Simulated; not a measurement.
Run report: SiB32N32 (charge +1), single-point calculation (part 1 of 3)

System: SiB32N32 (defect cell, 65 atoms in the cell, total charge +1).
Method: DFT PBE, scalar-relativistic, plane waves, PAW, spin-polarised.

The structure derives from a Materials Project entry.

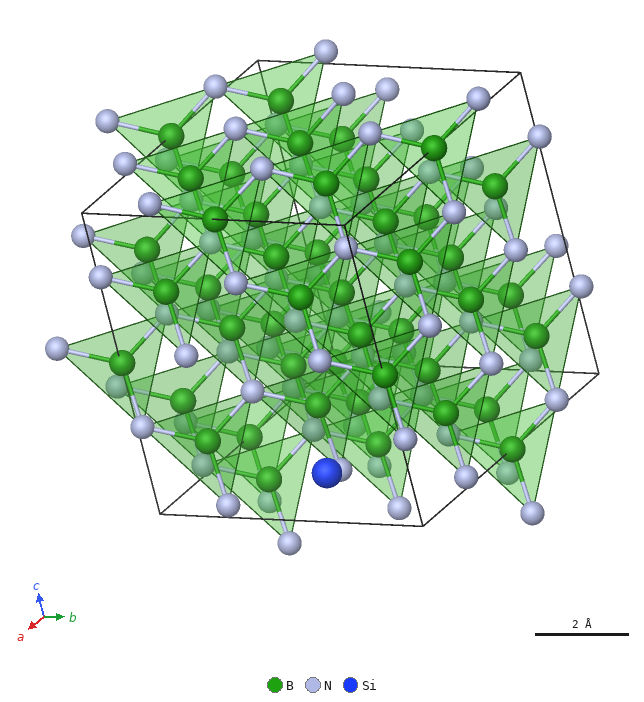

Figure 1. The input geometry (polyhedral view of the cell of the calculation, seen at an oblique angle; polyhedra are completed across the faces of the cell). An atom can appear more than once, as a periodic image.

Input:
```yaml
crystal:
  lattice:
    - [0.0, 6.990632, 4.332182]
    - [5.006528, 6.990631, -4.332182]
    - [-5.006528, 6.990632, -4.332183]
  atoms:
    - { symbol: B, position: [0.2411637668, 0.2486880369, 0.9976991128] }
    - { symbol: B, position: [0.5062649781, 0.5012864274, 1.002287433] }
    - { symbol: B, position: [0.7289606595, 0.7462483847, 0.9909910774], spin: 0.2 }
    - { symbol: B, position: [0.0175239302, 1.0073868661, 1.0080114007] }
    - { symbol: B, position: [0.4960143073, 0.2516785908, 0.7502610323] }
    - { symbol: B, position: [0.7519646154, 0.4993528317, 0.7498817522] }
    - { symbol: B, position: [-0.01593342, 0.7459958697, 0.7426663375] }
    - { symbol: B, position: [0.2576991564, 1.0019752341, 0.7532000552] }
    - { symbol: B, position: [0.7395698766, 0.2480499874, 0.4972689458] }
    - { symbol: B, position: [0.0173886927, 0.506935666, 0.5083107256] }
    - { symbol: B, position: [0.2474546807, 0.7523005581, 0.5011335413] }
    - { symbol: B, position: [0.5033895317, 0.9999377386, 0.5009446877] }
    - { symbol: B, position: [-0.0154708424, 0.2444048425, 0.2447507333] }
    - { symbol: B, position: [0.272957987, 0.5087210518, 0.2605281297] }
    - { symbol: B, position: [0.4883366845, 0.7491589773, 0.2476873295] }
    - { symbol: B, position: [0.7615266224, 1.004267012, 0.2554469837] }
    - { symbol: B, position: [0.7521523888, 0.2489752033, 1.0004358589] }
    - { symbol: B, position: [-0.0209835416, 0.4901912726, 0.9887015612] }
    - { symbol: B, position: [0.272945021, 0.7594502881, 1.0097204475] }
    - { symbol: B, position: [0.4924278239, 1.0005473085, 0.9988922016] }
    - { symbol: B, position: [0.0052622972, 0.2509426702, 0.7519631765] }
    - { symbol: B, position: [0.2411241635, 0.4991178183, 0.7472148366] }
    - { symbol: B, position: [0.5038958832, 0.7501698074, 0.7513126563] }
    - { symbol: B, position: [0.7391822514, 0.9985287904, 0.7463599065] }
    - { symbol: B, position: [0.2577388679, 0.2522032473, 0.5030364913] }
    - { symbol: B, position: [0.4927873021, 0.5004981091, 0.4992601273] }
    - { symbol: B, position: [0.761297139, 0.7543265747, 0.5051892513] }
    - { symbol: B, position: [-0.0061631762, 1.0005627586, 0.4991122275] }
    - { symbol: B, position: [0.5041188592, 0.2504169715, 0.2512713151] }
    - { symbol: B, position: [0.7292357369, 0.4926585495, 0.2448544698], spin: 0.2 }
    - { symbol: B, position: [0.0313997422, 0.7652780257, 0.2663766831], spin: 0.2 }
    - { symbol: B, position: [0.2474340065, 1.0025605806, 0.2508565319] }
    - { symbol: "N", position: [0.5775163122, 0.0840573544, 0.8326798921] }
    - { symbol: "N", position: [0.8343401184, 0.3320295249, 0.8330371748] }
    - { symbol: "N", position: [0.064039649, 0.5770381163, 0.8231545831] }
    - { symbol: "N", position: [0.3429813198, 0.83637579, 0.8379002771] }
    - { symbol: "N", position: [0.8254361689, 0.0829335275, 0.5814578004] }
    - { symbol: "N", position: [0.0922877003, 0.3365095492, 0.5869531655] }
    - { symbol: "N", position: [0.3303707874, 0.5857204944, 0.5844261549] }
    - { symbol: "N", position: [0.5867408426, 0.8333085422, 0.5841599414] }
    - { symbol: "N", position: [0.077777183, 0.0842273801, 0.33279591] }
    - { symbol: "N", position: [0.3431191231, 0.3369425865, 0.3374683294] }
    - { symbol: "N", position: [0.5665207453, 0.580327594, 0.3294308446] }
    - { symbol: "N", position: [0.8550325404, 0.8436067945, 0.3446452517] }
    - { symbol: "N", position: [0.3301944894, 0.0857784176, 0.0842126983] }
    - { symbol: "N", position: [0.5842351239, 0.3320132338, 0.0831705385] }
    - { symbol: "N", position: [0.794003314, 0.5677120593, 0.0663419601], spin: 0.2 }
    - { symbol: "N", position: [0.1172215711, 0.8495665945, 0.0985759528], spin: 0.2 }
    - { symbol: "N", position: [0.0923202055, 0.0859418756, 0.8375534175] }
    - { symbol: "N", position: [0.3274723451, 0.3341744165, 0.8327457789] }
    - { symbol: "N", position: [0.5840050615, 0.5820681104, 0.8329118719] }
    - { symbol: "N", position: [0.8133904468, 0.8282396266, 0.8232768331] }
    - { symbol: "N", position: [0.3366492426, 0.0834677575, 0.5844874654] }
    - { symbol: "N", position: [0.5777947651, 0.3342610465, 0.5827684749] }
    - { symbol: "N", position: [0.8426967195, 0.586401684, 0.5866557911] }
    - { symbol: "N", position: [0.0775766592, 0.8341369648, 0.5826724115] }
    - { symbol: "N", position: [0.5869798202, 0.0832843836, 0.3344138938] }
    - { symbol: "N", position: [0.8141554777, 0.3252512718, 0.3270848773] }
    - { symbol: "N", position: [0.1170504165, 0.5974458393, 0.3505284147], spin: 0.2 }
    - { symbol: "N", position: [0.3321404586, 0.8367916563, 0.3353578539] }
    - { symbol: "N", position: [0.8429886565, 0.0858172587, 0.087545632] }
    - { symbol: "N", position: [0.064331674, 0.3248374103, 0.0757608852] }
    - { symbol: "N", position: [0.3536856034, 0.5909426387, 0.0919793785] }
    - { symbol: "N", position: [0.566104255, 0.8307325874, 0.0787235745] }
    - { symbol: Si, position: [0.9455078513, 0.6387343568, 0.1349714299], spin: 0.28 }
magnetization:
  spin_polarized: true
total_charge: 1
basis:
  ecutwfc: 420
  fft_grid_basis: typed
kpoints:
  mp_grid: { grid: [2, 2, 2] }
hamiltonian:
  xc: pbe
  pseudopotentials: { kind: paw }
scf:
  occupations: { method: gaussian, width: 0.05 }
output:
  forces: true
  stress: false
  eigenvalues: true
  bader: true
  write_density: true
  volumetric_format: npy
  populations: true
```

Launched with:
```bash
dft run input.yaml --threads 4 --pin off --max-ram 10240MiB --backend cpu --events-out ev --progress --plain --runs-dir out
```

Output:
```
Engine: dft, aarch64-unknown-linux-gnu
Pseudopotentials: kind: paw
Pseudopotential: B, paw, valence charge 3, recommended cutoff 420 eV (normal), B.paw
Pseudopotential: N, paw, valence charge 5, recommended cutoff 420 eV (normal), N.paw
Pseudopotential: Si, paw, valence charge 4, recommended cutoff 420 eV (normal), Si.paw
Functional definition: PBE
  parameter kappa = 0.804
  parameter beta = 0.06672455060314922
  exchange = pbe_x(kappa = kappa, mu = beta*pi^2/3)
  correlation = pbe_c(beta = beta)
Crystal: 65 atoms, lattice volume = 606.485 Å³
Basis set: ecut = 420 eV, 11845 PW (Γ), exchange–correlation on 120×144×144 points (8 copies of the dense FFT grid, shifted against one another)
Bands: 196, of which v1, the nominal top of the filled ones, is band 130 counted from 1 (129 counted from 0)
Symmetry: 1 space group operations
Space group: P1 (ITA 1), of the structure as read, at distance tolerance 8.5e-5 Å
Magnetic group: BNS 1.1 (UNI 1), of the structure as read, at distance tolerance 8.5e-5 Å
k-points: 8
Non-local potential: B, projectors of the file, l = 0: 2, l = 1: 2, l = 2: 1
Non-local potential: N, projectors of the file, l = 0: 2, l = 1: 2, l = 2: 1
Non-local potential: Si, projectors of the file, l = 0: 2, l = 1: 2, l = 2: 2
PAW form: soft (Blöchl's): semilocal exchange-correlation on the pseudo side does not see the compensation charge
PAW one-centre angular grid: B, 110 points (default); XC on 64 Gauss nodes
PAW one-centre angular grid: N, 110 points (default); XC on 64 Gauss nodes
PAW one-centre angular grid: Si, 110 points (default); XC on 64 Gauss nodes
Initial density: superposition of atomic densities (chi_scale 0.1, normalization cell, long waves kept (reshape's long-wave potential 0.21 eV rms))
Starting moments: Σ|m| = 1.48 μB on 7 of 65 sites
Initial wavefunctions: pseudopotential atomic-orbital guess
Functional: x = pbe(κ = 0.804, μ = 0.2195149727645171), c = pbe(β = 0.06672455060314922)
SCF iter   1: F=—  HF=-18038.460580 eV  |F-HF|=—  |Δ(HF+E_count)|=         —  Δρ=7.31e-2 (↑7.17e-2 ↓7.31e-2)  dr2=1.28e2  dr2_m=9.56e-2  M=0.993 μB ∫|m|=1.050 μB  β_m=0.30  ethr=3.10e-3  ⟨swp⟩=6.1  Hψ=14247  notcnv=0  defer=378
preconditioner: auto → Kerker (q_TF=auto, 2.368 Å⁻¹)  [metal: Δε(μ)=0.010 eV  Ē_g=16.738 eV  σ=0.050 eV  W_gap=0.11  n_scr=136 (ndim 8)  ℏωp=24.3 eV  f_vac=0.000  D(μ)=15.63/eV (n_scr^D=104)]
spin=Collinear: Kerker preconditioning applied to the charge; magnetization (m = ρ↑ − ρ↓) channel mixes plain (no charge-response kernel on spin).
SCF iter   2: F=—  HF=-18013.319586 eV  |F-HF|=—  |Δ(HF+E_count)|=    2.51e1  Δρ=4.60e-2 (↑4.51e-2 ↓4.60e-2)  dr2=5.42e1  dr2_m=5.43e-2  M=1.000 μB ∫|m|=1.046 μB  β_m=0.30  ethr=3.10e-3  ⟨swp⟩=3.0  Hψ=5852  notcnv=0  defer=946
SCF iter   3: F=—  HF=-17996.918636 eV  |F-HF|=—  |Δ(HF+E_count)|=    1.64e1  Δρ=2.11e-2 (↑2.08e-2 ↓2.11e-2)  dr2=9.97e0  dr2_m=3.33e-2  M=1.000 μB ∫|m|=1.045 μB  β_m=0.30  ethr=3.10e-3  ⟨swp⟩=3.1  Hψ=5727  notcnv=0  defer=953
SCF iter   4: F=—  HF=-17993.374830 eV  |F-HF|=—  |Δ(HF+E_count)|=    3.54e0  Δρ=5.71e-3 (↑5.71e-3 ↓5.70e-3)  dr2=1.02e0  dr2_m=2.02e-2  M=1.000 μB ∫|m|=1.038 μB  β_m=0.30  ethr=3.10e-3  ⟨swp⟩=3.8  Hψ=5042  notcnv=0  defer=967
SCF iter   5: F=—  HF=-17993.369727 eV  |F-HF|=—  |Δ(HF+E_count)|=   5.10e-3  Δρ=5.40e-3 (↑5.40e-3 ↓5.25e-3)  dr2=6.39e-1  dr2_m=1.30e-2  M=1.000 μB ∫|m|=1.037 μB  β_m=0.30  ethr=3.95e-4  ⟨swp⟩=1.9  Hψ=2943  notcnv=0  defer=967
SCF iter   6: F=—  HF=-17993.597114 eV  |F-HF|=—  |Δ(HF+E_count)|=   2.27e-1  Δρ=1.81e-3 (↑1.68e-3 ↓1.81e-3)  dr2=5.45e-2  dr2_m=6.34e-3  M=1.000 μB ∫|m|=1.035 μB  β_m=0.30  ethr=2.47e-4  ⟨swp⟩=2.9  Hψ=3640  notcnv=0  defer=967
SCF iter   7: F=—  HF=-17993.620406 eV  |F-HF|=—  |Δ(HF+E_count)|=   2.33e-2  Δρ=1.46e-3 (↑1.43e-3 ↓1.46e-3)  dr2=3.78e-2  dr2_m=4.42e-3  M=1.000 μB ∫|m|=1.036 μB  β_m=0.30  ethr=2.10e-5  ⟨swp⟩=1.5  Hψ=2177  notcnv=0  defer=967
Mixer restart at iter 7: flushing history
spin-set hold released at iteration 7 (site moments contracting): the magnetisation degrees of freedom join the quasi-Newton model from the next iteration; the mixer history was flushed
SCF iter   8: F=—  HF=-17993.631880 eV  |F-HF|=—  |Δ(HF+E_count)|=   1.15e-2  Δρ=1.24e-3 (↑1.24e-3 ↓1.11e-3)  dr2=3.10e-2  dr2_m=3.34e-3  M=1.000 μB ∫|m|=1.039 μB  β_m=0.65  ethr=1.46e-5  ⟨swp⟩=1.5  Hψ=2177  notcnv=0  defer=967
SCF iter   9: F=—  HF=-17993.656808 eV  |F-HF|=—  |Δ(HF+E_count)|=   2.49e-2  Δρ=7.62e-4 (↑7.62e-4 ↓2.81e-4)  dr2=1.61e-2  dr2_m=8.26e-4  M=1.000 μB ∫|m|=1.064 μB  β_m=0.82  ethr=1.20e-5  ⟨swp⟩=2.2  Hψ=4073  notcnv=0  defer=967
SCF iter  10: F=—  HF=-17993.658364 eV  |F-HF|=—  |Δ(HF+E_count)|=   1.56e-3  Δρ=2.57e-4 (↑2.52e-4 ↓2.57e-4)  dr2=4.58e-3  dr2_m=1.36e-5  M=1.000 μB ∫|m|=1.073 μB  β_m=0.79  ethr=6.22e-6  ⟨swp⟩=2.5  Hψ=4771  notcnv=0  defer=967
SCF iter  11: F=—  HF=-17993.657337 eV  |F-HF|=—  |Δ(HF+E_count)|=   1.03e-3  Δρ=2.04e-4 (↑2.04e-4 ↓1.13e-4)  dr2=1.18e-3  dr2_m=7.73e-5  M=1.000 μB ∫|m|=1.075 μB  β_m=0.90  ethr=1.77e-6  ⟨swp⟩=2.0  Hψ=3594  notcnv=0  defer=967
SCF iter  12: F=—  HF=-17993.657510 eV  |F-HF|=—  |Δ(HF+E_count)|=   1.74e-4  Δρ=1.14e-4 (↑1.14e-4 ↓4.51e-5)  dr2=3.35e-4  dr2_m=1.73e-5  M=1.000 μB ∫|m|=1.070 μB  β_m=0.95  ethr=4.54e-7  ⟨swp⟩=2.0  Hψ=3549  notcnv=0  defer=967
SCF iter  13: F=—  HF=-17993.657542 eV  |F-HF|=—  |Δ(HF+E_count)|=   3.22e-5  Δρ=3.91e-5 (↑3.91e-5 ↓3.03e-5)  dr2=7.23e-5  dr2_m=1.26e-6  M=1.000 μB ∫|m|=1.067 μB  β_m=0.97  ethr=1.29e-7  ⟨swp⟩=2.5  Hψ=4633  notcnv=0  defer=967
SCF iter  14: F=—  HF=-17993.656910 eV  |F-HF|=—  |Δ(HF+E_count)|=   6.33e-4  Δρ=2.88e-5 (↑2.88e-5 ↓2.42e-5)  dr2=2.15e-5  dr2_m=2.90e-7  M=1.000 μB ∫|m|=1.068 μB  β_m=0.88  ethr=2.79e-8  ⟨swp⟩=2.0  Hψ=4786  notcnv=0  defer=967
SCF iter  15: F=—  HF=-17993.656907 eV  |F-HF|=—  |Δ(HF+E_count)|=   2.71e-6  Δρ=1.12e-5 (↑1.12e-5 ↓7.76e-6)  dr2=5.34e-6  dr2_m=1.28e-7  M=1.000 μB ∫|m|=1.068 μB  β_m=0.94  ethr=8.29e-9  ⟨swp⟩=2.0  Hψ=4139  notcnv=0  defer=967
SCF iter  16: F=—  HF=-17993.656908 eV  |F-HF|=—  |Δ(HF+E_count)|=   6.38e-7  Δρ=3.12e-6 (↑3.11e-6 ↓3.12e-6)  dr2=1.15e-6  dr2_m=5.19e-9  M=1.000 μB ∫|m|=1.068 μB  β_m=0.97  ethr=2.06e-9  ⟨swp⟩=2.4  Hψ=4254  notcnv=0  defer=967
SCF iter  17: F=—  HF=-17993.656908 eV  |F-HF|=—  |Δ(HF+E_count)|=   1.18e-7  Δρ=2.40e-6 (↑2.40e-6 ↓2.10e-6)  dr2=3.33e-7  dr2_m=3.28e-9  M=1.000 μB ∫|m|=1.068 μB  β_m=0.99  ethr=4.43e-10  ⟨swp⟩=2.0  Hψ=3921  notcnv=0  defer=967
SCF iter  18: F=—  HF=-17993.656908 eV  |F-HF|=—  |Δ(HF+E_count)|=   2.01e-8  Δρ=2.69e-6 (↑2.69e-6 ↓1.77e-6)  dr2=1.65e-7  dr2_m=5.67e-9  M=1.000 μB ∫|m|=1.068 μB  β_m=0.95  ethr=3.86e-11  ⟨swp⟩=18.1  Hψ=23723  notcnv=0
SCF iter  19: F=—  HF=-17993.656908 eV  |F-HF|=—  |Δ(HF+E_count)|=   1.31e-8  Δρ=1.98e-6 (↑1.98e-6 ↓7.21e-7)  dr2=7.19e-8  dr2_m=4.92e-9  M=1.000 μB ∫|m|=1.068 μB  β_m=0.98  ethr=3.86e-11  ⟨swp⟩=4.0  Hψ=8037  notcnv=0
SCF iter  20: F=—  HF=-17993.656908 eV  |F-HF|=—  |Δ(HF+E_count)|=   3.63e-9  Δρ=1.23e-6 (↑1.23e-6 ↓7.22e-7)  dr2=3.85e-8  dr2_m=1.32e-9  M=1.000 μB ∫|m|=1.068 μB  β_m=0.99  ethr=2.78e-11  ⟨swp⟩=4.2  Hψ=8702  notcnv=0
SCF iter  21: F=—  HF=-17993.656908 eV  |F-HF|=—  |Δ(HF+E_count)|=   1.41e-8  Δρ=5.98e-7 (↑5.98e-7 ↓4.47e-7)  dr2=1.18e-8  dr2_m=3.24e-10  M=1.000 μB ∫|m|=1.068 μB  β_m=0.99  ethr=1.48e-11  ⟨swp⟩=4.5  Hψ=9632  notcnv=0
SCF iter  22: F=-17993.656908 eV  HF=-17993.656908 eV  |F-HF|=9.50e-10  |Δ(HF+E_count)|=   2.76e-9  Δρ=4.18e-7 (↑4.18e-7 ↓1.71e-7)  dr2=3.46e-9  dr2_m=2.46e-10  M=1.000 μB ∫|m|=1.068 μB  ethr=4.57e-12  ⟨swp⟩=3.0  Hψ=6277  notcnv=0
SCF 1 converged in 22 iterations: F = -17993.656908 eV  dr2 = 3.46e-9
  greatest PAW one-centre occupation: 0.802 electrons in one spin orbital (limit 2), on the N atom at site 46 (counted from 0), in its partial waves of l = 0
```

Cost: the run behind this (65 atoms in its input) took 8.7 min of wall time on 4 threads of Arm Neoverse N1, with a peak memory of 3.4 GiB. The host was shared, so the time is rough. The program was a development build.
